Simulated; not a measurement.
# Vibrations at H_O in LiTaO3 (R3c)

Aim: the vibrational modes that H_O brings to LiTaO3 (R3c) at charge +1. Model: a cell of 80 host atoms with 1 O taken out and 1 H put in, relaxed beforehand.

Calculated with an electronic-structure code; plane-wave PAW DFT, PBE; finite-displacement force constants among the atoms nearest to a defect, the others at rest.

**1. The starting structure**

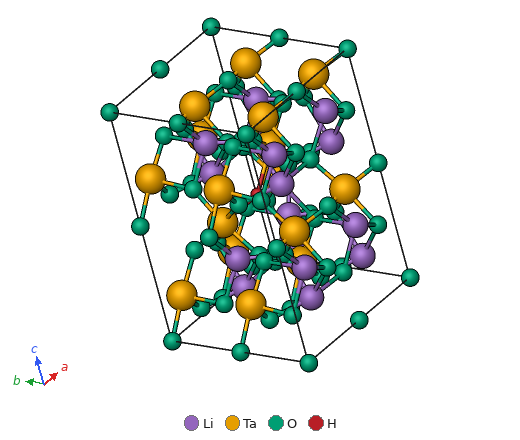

The cell as given, slightly off an axis (lithium purple, tantalum orange, oxygen teal, hydrogen red). Bonds to atoms that aren't drawn are left out. Some periodic images of atoms are drawn too.

The cell holds 80 atoms: 16 Li, 16 Ta, 47 O and 1 H. Cell: a = 11.049 Å, b = 11.049 Å, c = 11.049 Å, α = 56.1°, β = 56.1°, γ = 56.1°. It derives from LiTaO3 (space group R3c). Nearest the centre at fractional (0.681, 0.363, 0.559): H56 at 0.09 Å, Ta3 at 2.11 Å, Ta54 at 2.16 Å, Li42 at 2.22 Å, Li51 at 2.39 Å, O57 at 2.67 Å, O58 at 2.72 Å, O55 at 2.73 Å. The cell carries charge +1.

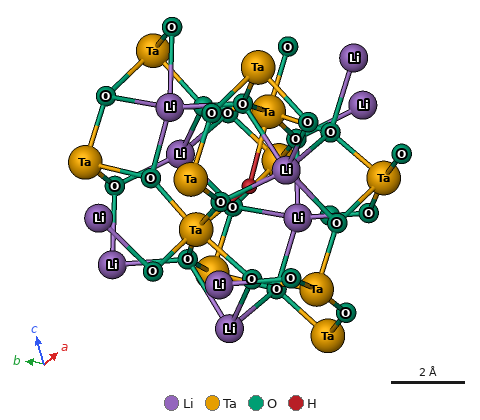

The atoms within 5 Å of the centre.

The cell's shortest repeat is 10.4 Å.

**2. Vibrational modes, charge +1**

Displacing only the atoms next to the defect is far cheaper than the whole cell and serves for modes that stay there; each atom costs up to six self-consistent solves.

The 5 atoms nearest to the defect's starting centre are displaced in turn, the others stay at rest.

The input, phon.qp1/input.yaml:

```yaml
crystal:
  lattice:
    - [5.19138264, 2.99724613, 9.2809522]
    - [-5.19138264, 2.99724613, 9.2809522]
    - [0.0, -5.99449237, 9.28095217]
  atoms:
    - { symbol: Li, position: [0.14250420147, 0.14253571699, 0.14056281663] }
    - { symbol: Li, position: [0.38749719295, 0.38347058131, 0.38666173811] }
    - { symbol: Ta, position: [0.48007660232, 0.51123175421, 0.49747936079] }
[... 4 atom lines left out ...]
    - { symbol: O, position: [0.0595341812, 0.18141595895, 0.35967810852] }
    - { symbol: O, position: [0.11215957695, 0.42932413805, 0.30894642808] }
[... 1 atom line left out ...]
    - { symbol: Li, position: [0.14178477559, 0.14174041921, 0.63979392216] }
    - { symbol: Li, position: [0.39255316407, 0.39123487341, 0.88956328251] }
[... 1 atom line left out ...]
    - { symbol: Ta, position: [0.25110729674, 0.24999229025, 0.75086955606] }
    - { symbol: O, position: [0.43439198245, 0.3071056278, 0.61291905357] }
[... 14 atom lines left out ...]
    - { symbol: O, position: [0.30260325944, 0.61406647976, 0.43455125114] }
[... 2 atom lines left out ...]
    - { symbol: Ta, position: [0.50142165205, 0.9998435473, 1.00017236815] }
[... 1 atom line left out ...]
    - { symbol: O, position: [0.42989256603, 0.80912855205, 0.61178631558] }
[... 1 atom line left out ...]
    - { symbol: O, position: [0.36505653393, 0.55630567629, 0.6826425484] }
[... 4 atom lines left out ...]
    - { symbol: Li, position: [0.90646791831, 0.3951908306, 0.38259804757] }
    - { symbol: Ta, position: [1.00005004755, 0.50067722326, 0.50106249815] }
    - { symbol: Ta, position: [0.75111122739, 0.25075812297, 0.25077397872] }
    - { symbol: O, position: [0.93195868869, 0.30814486005, 0.11123969872] }
[... 3 atom lines left out ...]
    - { symbol: O, position: [0.61493094659, 0.42874328855, 0.31328418814] }
    - { symbol: O, position: [0.80816759108, 0.11155506497, 0.4314465269] }
    - { symbol: Li, position: [0.63970809747, 0.13279432358, 0.64320127698] }
[... 2 atom lines left out ...]
    - { symbol: Ta, position: [0.74965601085, 0.24584228288, 0.7579510221] }
    - { symbol: O, position: [0.92453835597, 0.31171037645, 0.60859883029] }
    - { symbol: H, position: [0.67039461851, 0.36796571938, 0.56331739828] }
    - { symbol: O, position: [0.8565993382, 0.06753605296, 0.67595226429] }
    - { symbol: O, position: [0.56027401988, 0.18152258984, 0.85786481496] }
    - { symbol: O, position: [0.61038086583, 0.43128453361, 0.80717236232] }
    - { symbol: O, position: [0.80690055094, 0.11435191842, 0.93458700237] }
    - { symbol: Li, position: [0.64601641223, 0.63913747636, 0.14095487276] }
[... 1 atom line left out ...]
    - { symbol: Ta, position: [1.00072470777, 1.00217619379, 0.49849314471] }
    - { symbol: Ta, position: [0.75188939939, 0.75055518129, 0.25008715121] }
[... 2 atom lines left out ...]
    - { symbol: O, position: [0.86412510926, 0.55876726687, 0.17985362314] }
    - { symbol: O, position: [0.56282412657, 0.67336046631, 0.36621652556] }
[... 1 atom line left out ...]
    - { symbol: O, position: [0.81000798271, 0.61132139245, 0.43014189985] }
    - { symbol: Li, position: [0.63997500902, 0.63964974348, 0.64011986197] }
    - { symbol: Li, position: [0.89375138763, 0.88535788602, 0.89150269305] }
[... 6 atom lines left out ...]
    - { symbol: O, position: [0.61022964862, 0.92894014211, 0.81066933113] }
    - { symbol: O, position: [0.8096200848, 0.61085102542, 0.93115216902] }
  host:
    repeats: [2, 2, 2]
    atoms:
      - { symbol: Li, position: [0.28191783, 0.28191783, 0.28191783] }
      - { symbol: Li, position: [0.78191783, 0.78191783, 0.78191783] }
      # ... 8 more atoms of the perfect host
total_charge: 1
basis:
  ecutwfc: 420
  xc_grid: 2
hamiltonian:
  xc: pbe
kpoints:
  mp_grid: { grid: [1, 1, 1] }
scf:
  occupations: { method: fermi_dirac, width: 0.01 }
  max_iter: 100
output: {}
checkpoint:
  read: "../qp1.relax_smeared.run"
  write: "../phon.qp1.run"
  compress: false
  write_wavefunctions: false
  write_every: 100000
phonons:
  supercell: [1, 1, 1]
  displaced_sites: [2, 41, 50, 53, 55]
```

Launch:

```console
$ dft run input.yaml --threads 4 --pin off --max-ram 7536MiB --backend cpu --events-out ev --progress --plain --runs-dir out
```

Numbers of over 12 decimals in the logs are rounded to 6 here.

What it wrote:

```text
[... repeated set-up lines and file paths are left out, and long positions are rounded to six places ...]
Engine: dft, x86_64-unknown-linux-gnu
Pseudopotentials: kind: paw
Pseudopotential: Li, paw, valence charge 3, recommended cutoff 420 eV (normal), Li.paw
Pseudopotential: Ta, paw, valence charge 13, recommended cutoff 420 eV (normal), Ta.paw
Pseudopotential: O, paw, valence charge 6, recommended cutoff 420 eV (normal), O.paw
Pseudopotential: H, paw, valence charge 1, recommended cutoff 420 eV (normal), H.paw
Functional definition: PBE
  parameter kappa = 0.804
  parameter beta = 0.066725
  exchange = pbe_x(kappa = kappa, mu = beta*pi^2/3)
  correlation = pbe_c(beta = beta)
Crystal: 80 atoms, lattice volume = 866.461 Å³
Basis set: ecut = 420 eV, 16993 PW (Γ), exchange–correlation on 150×150×150 points (8 copies of the dense FFT grid, shifted against one another)
Bands: 349, of which v1, the nominal top of the filled ones, is band 269 counted from 1 (268 counted from 0)
Symmetry: 1 space group operations
k-points: 1
Non-local potential: Li, projectors of the file, l = 0: 3, l = 1: 2, l = 2: 1
Non-local potential: Ta, projectors of the file, l = 0: 3, l = 1: 2, l = 2: 2, l = 3: 1
Non-local potential: O, projectors of the file, l = 0: 2, l = 1: 2, l = 2: 1
Non-local potential: H, projectors of the file, l = 0: 2, l = 1: 1
PAW form: soft (Blöchl's): semilocal exchange-correlation on the pseudo side does not see the compensation charge
PAW one-centre angular grid: Li, 110 points (default); XC on 64 Gauss nodes
PAW one-centre angular grid: Ta, 590 points (default); XC on 64 Gauss nodes
PAW one-centre angular grid: O, 110 points (default); XC on 64 Gauss nodes
PAW one-centre angular grid: H, 110 points (default); XC on 64 Gauss nodes
Initial density: read from a saved state, or passed on in memory by an earlier SCF of this step, an earlier step, the calling program or the single point that the run made first
Initial wavefunctions: those read from a saved state, or passed on in memory by an earlier step or the calling program
Functional: x = pbe(κ = 0.804, μ = 0.219515), c = pbe(β = 0.066725)
iter 1 solved again at ethr=5.57e-12 eV; its pass at ethr=3.10e-3 eV (dr2=3.00e-8 eV) is discarded
SCF iter   1: F=—  HF=-188982.383075 eV  |F-HF|=—  |Δ(HF+E_count)|=         —  Δρ=1.80e-6  dr2=2.99e-8  ethr=5.57e-12  ⟨swp⟩=2.0  Hψ=973  notcnv=0
preconditioner: auto → Resta (q_TF=auto, 2.520 Å⁻¹)  ε∞=5.0  [insulator: Δε(μ)=3.739 eV  Ē_g=12.282 eV  σ=0.010 eV  W_gap=1.00  n_scr=234 (ndim 8)  ℏωp=24.5 eV  f_vac=0.022  D(μ)=0.00/eV (n_scr^D=0)  ε∞_Penn≈5.0]
SCF iter   2: F=—  HF=-188982.383075 eV  |F-HF|=—  |Δ(HF+E_count)|=   4.25e-9  Δρ=9.72e-7  dr2=1.11e-8  ethr=5.56e-12  ⟨swp⟩=2.0  Hψ=450  notcnv=0
SCF iter   3: F=—  HF=-188982.383075 eV  |F-HF|=—  |Δ(HF+E_count)|=   3.61e-9  Δρ=5.98e-7  dr2=4.84e-9  ethr=2.07e-12  ⟨swp⟩=2.0  Hψ=389  notcnv=0
SCF iter   4: F=—  HF=-188982.383075 eV  |F-HF|=—  |Δ(HF+E_count)|=   2.44e-9  Δρ=1.38e-7  dr2=1.67e-10  ethr=1.00e-12  ⟨swp⟩=2.0  Hψ=601  notcnv=0
SCF iter   5: F=-188982.383075 eV  HF=-188982.383075 eV  |F-HF|=5.82e-11  |Δ(HF+E_count)|=    0.00e0  Δρ=9.00e-8  dr2=5.92e-11  ethr=1.00e-12  ⟨swp⟩=4.0  Hψ=1031  notcnv=0
SCF 1 converged in 5 iterations: F = -188982.383075 eV  dr2 = 5.92e-11
[...]
SCF 2 converged in 10 iterations: F = -188982.382993 eV  dr2 = 1.40e-12
[...]
SCF 3 converged in 5 iterations: F = -188982.382994 eV  dr2 = 3.44e-12
[...]
SCF 4 converged in 10 iterations: F = -188982.382973 eV  dr2 = 1.29e-12
[...]
SCF 5 converged in 5 iterations: F = -188982.382971 eV  dr2 = 2.88e-12
[...]
SCF 6 converged in 10 iterations: F = -188982.382980 eV  dr2 = 1.43e-12
[...]
SCF 7 converged in 5 iterations: F = -188982.382977 eV  dr2 = 2.75e-12
[...]
SCF 8 converged in 9 iterations: F = -188982.383070 eV  dr2 = 1.63e-12
[...]
SCF 9 converged in 5 iterations: F = -188982.383062 eV  dr2 = 2.87e-12
[...]
SCF 10 converged in 9 iterations: F = -188982.383064 eV  dr2 = 2.18e-12
[...]
SCF 11 converged in 5 iterations: F = -188982.383066 eV  dr2 = 3.25e-12
[...]
SCF 12 converged in 9 iterations: F = -188982.383070 eV  dr2 = 4.71e-12
[...]
SCF 13 converged in 5 iterations: F = -188982.383070 eV  dr2 = 2.68e-12
[...]
SCF 14 converged in 10 iterations: F = -188982.383059 eV  dr2 = 6.40e-13
[...]
SCF 27 converged in 5 iterations: F = -188982.383066 eV  dr2 = 2.83e-12
[...]
SCF 28 converged in 9 iterations: F = -188982.383064 eV  dr2 = 2.38e-12
[...]
SCF 29 converged in 5 iterations: F = -188982.383072 eV  dr2 = 2.77e-12
[...]
SCF 30 converged in 10 iterations: F = -188982.383065 eV  dr2 = 5.16e-13
[...]
SCF 31 converged in 5 iterations: F = -188982.383070 eV  dr2 = 2.73e-12
SCF converged after 5 iterations
Free energy (F): -188982.383075 eV
Harris-Foulkes:  -188982.383075 eV  (|F-HF|=5.82e-11)
Internal energy: -188982.383075 eV  (E = F + TS)
E sigma→0 (E₀):  -188982.383075 eV
Fermi energy:    9.165545 eV
--- Per-component energies (eV) ---
  E_band       = -4931.245171
  E_kinetic    = 14397.279103
  E_local      = -32476.869682  (includes V_loc(G=0)·N_el)
  E_nonlocal   = 1949.993786
  E_hartree    = 11398.466621
  E_xc         = -7131.277576
  E_vxc        = -7904.229347  (∫ρ·V_xc dr)
  E_paw        = -142116.556377  (= ΣΔE_a)
  E_vpaw       = -3694.469559  (= ΣTr[D̂ρ^β])
  E_aug_tail   = 0.117415  (compensation charges beyond the density's cutoff)
  E_ewald      = -35003.536365
  E_smearing   = -0.000000  (= −TS)
  E_closure    = 0.000000  (closes the sum)
  E_deformation_potential = 17.533422  (in the stress; not in F)
  Σ components = -188982.383075   (vs F -188982.383075, Δ=0.00e0)
--- Forces (eV/Å), atoms counted from 1 ---
  atom   1  Li    -0.00039591     0.00001350     0.00074933
  atom   2  Li    -0.00059625    -0.00061510    -0.00159292
  atom   3  Ta    -0.00023996     0.00036271     0.00073814
  [... 11 atoms left out ...]
  atom  15  O      0.00050889    -0.00050369     0.00101920
  [... 26 atoms left out ...]
  atom  42  Li    -0.00014229    -0.00154654    -0.00096582
  [... 6 atoms left out ...]
  atom  49  O      0.00006351     0.00117613     0.00139289
  [... 1 atom left out ...]
  atom  51  Li     0.00154661    -0.00039562    -0.00012047
  [... 2 atoms left out ...]
  atom  54  Ta    -0.00212602     0.00438793     0.00260316
  atom  55  O      0.00099627    -0.00040507    -0.00087488
  atom  56  H     -0.00087450     0.00084093    -0.00252702
  atom  57  O     -0.00081395    -0.00113887    -0.00011621
  atom  58  O     -0.00070902     0.00113757    -0.00070629
  [... 22 atoms left out ...]
  max |Σ_I F_I| component: 4.70e-6 eV/Å
--- Band table (eV) ---
  k-point 0: bands = ["-59.8448", "-59.7592", "-59.7485", "-59.7238", [... 341 left out ...] "17.3611", "17.3849", "17.4066", "17.4665"]
--- Phonons: 30 displaced members + reference (amplitude 0.0025 Å, Σ member SCF iterations 220) ---
  symmetry images taken by strict's conditions (phonons.symmetry_images: auto; settled by no image being taken that strict refuses)
  force constants formed among 5 of 80 sites (Ta 2, Li 41, Li 50, Ta 53, H 55); the other 75 at rest. The modes move the named sites alone.
  the frequencies, the zero-point energy and the sums are of the block with the acoustic sum rule laid on its rows. Row sums over every site: 2.3e-4 eV/Å² at the most
  transpose residual: 1.7e-4 eV/Å²
  largest component of a force at the reference: 4.4e-3 eV/Å on a named site, 4.6e-3 eV/Å on a site at rest
  frequencies among the named sites at Γ of the cell (cm⁻¹): 183.87 193.18 210.53 212.22 222.37 225.33 265.67 300.79 318.06 341.46 349.94 367.12 766.60 837.59 1257.47
  unstable modes among the named sites: 0
  frequencies as built, with no sum rule (cm⁻¹): 183.87 193.18 210.53 212.22 222.37 225.33 265.69 300.80 318.07 341.47 349.94 367.12 766.60 837.58 1257.46
  zero-point energy: 0.375188 eV/cell   skipped modes (ω ≤ 0): 0
  not written: the harmonic force-constant file, the file of eigenvectors (these modes' are written with the force constants), the density of states and the dispersion, which are of every site
```

Run time: 3.1 min. Hardware: 4 threads of Intel Xeon Platinum 8559C (Emerald Rapids), shared host; peak memory 1.4 GiB; 11 min of CPU time.

Reading the cycles: dr2 is the Hartree energy of the density residual (eV), the measure of convergence; HF is the Harris–Foulkes estimate of the energy, which meets the free energy F at convergence.

Frequencies (cm⁻¹): 184, 193, 211, 212, 222, 225, 266, 301, 318, 341, 350, 367, 767, 838, 1257.

The highest modes, neighbours within 0.3 cm⁻¹ together, with the atoms that hold the largest share of the mass-weighted motion:

```tsv
mode (cm⁻¹)	modes	mostly on	share
1257	1	H56	1.00
838	1	H56	1.00
767	1	H56	0.99
367	1	Li51	0.96
350	1	2 Li atoms	0.98
341	1	2 Li atoms	0.98
318	1	Li42	0.94
301	1	Li42	0.84
266	1	Li51	0.72
225	1	2 Ta atoms	0.95
222	1	Ta3	0.91
212	1	2 Ta atoms	0.96
```

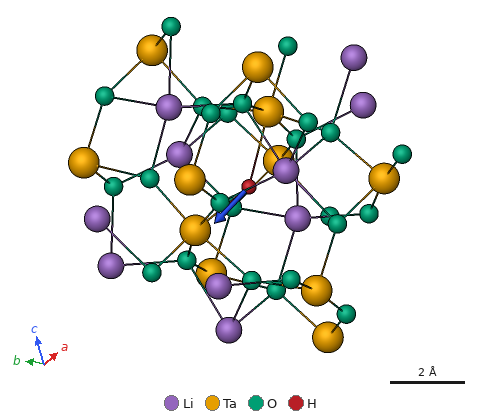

Displacements in the mode at 1257 cm⁻¹; arrows are exaggerated.

The same force constants with one atom's mass changed (harmonic; one of equivalent atoms and modes; a selection: the three modes with most weight on each atom were tried, and rows pass where the shift fits the atom's share). 0.113 u is the muon, whose zero-point motion makes the harmonic value poor.

```tsv
atom	mass (u)	new mass (u)	mode (cm⁻¹)	with the new mass (cm⁻¹)	old over new
H56	1.008	0.113	1258	3746	0.336
H56	1.008	0.113	838	2493	0.336
H56	1.008	0.113	767	2279	0.336
H56	1.008	2.014	1258	890	1.412
H56	1.008	2.014	838	594	1.410
H56	1.008	2.014	767	545	1.407
H56	1.008	3.016	1258	728	1.727
H56	1.008	3.016	838	487	1.719
H56	1.008	3.016	767	449	1.708
Li51	6.940	6.015	367	393	0.933
Li42	6.940	6.015	318	339	0.939
Li42	6.940	6.015	301	320	0.940
Li51	6.940	6.015	266	279	0.951
```

**3. Outcome**

| Quantity | Value |
| --- | --- |
| atoms displaced | 5 |
| highest modes | 1257, 838, 767, 367 cm⁻¹ |
| highest mode lies on | H56, share 1.00 |

What this shows: The highest mode among the displaced atoms lies at 1257 cm⁻¹, with a share of 1.00 on H56. More than 3 % above the host's highest zone-centre mode (883 cm⁻¹, from a linear-response run of the host's unit cell, which may be at another functional or a lower cutoff, so it is good to some per cent) lie 1257 cm⁻¹ (H56). A mode above the host's spectrum can't spread into the crystal, and holding atoms can only lower the highest mode, so that one is local unless the host has higher modes off the zone centre. In the relaxed cell the nearest neighbours of H56 are Ta3 at 2.04 Å, Ta54 at 2.18 Å and Li42 at 2.30 Å. Deuterium moves the 1258 cm⁻¹ mode to 890 cm⁻¹, a ratio of 1.412 against √2 = 1.414 for a hydrogen on a fixed wall. Limits: harmonic modes at zero temperature, the far atoms held, one cell of 80 atoms sampled at the zone centre, and PBE's own bond lengths, which move frequencies by a few per cent.

[Logs are printed without paths, hosts, clocks, repeated set-up lines and the standing remarks that a program may print on its own settings, such as how far it seeks lower states.]

[Hosts, paths, dates, database ids (printed as entryN), source tags and the programs' standing remarks are cut or masked in the printed files.]

[For some hosts the program warned that the k-mesh of the response run may be too coarse for force constants and the static dielectric constant; such warnings are not shown here.]
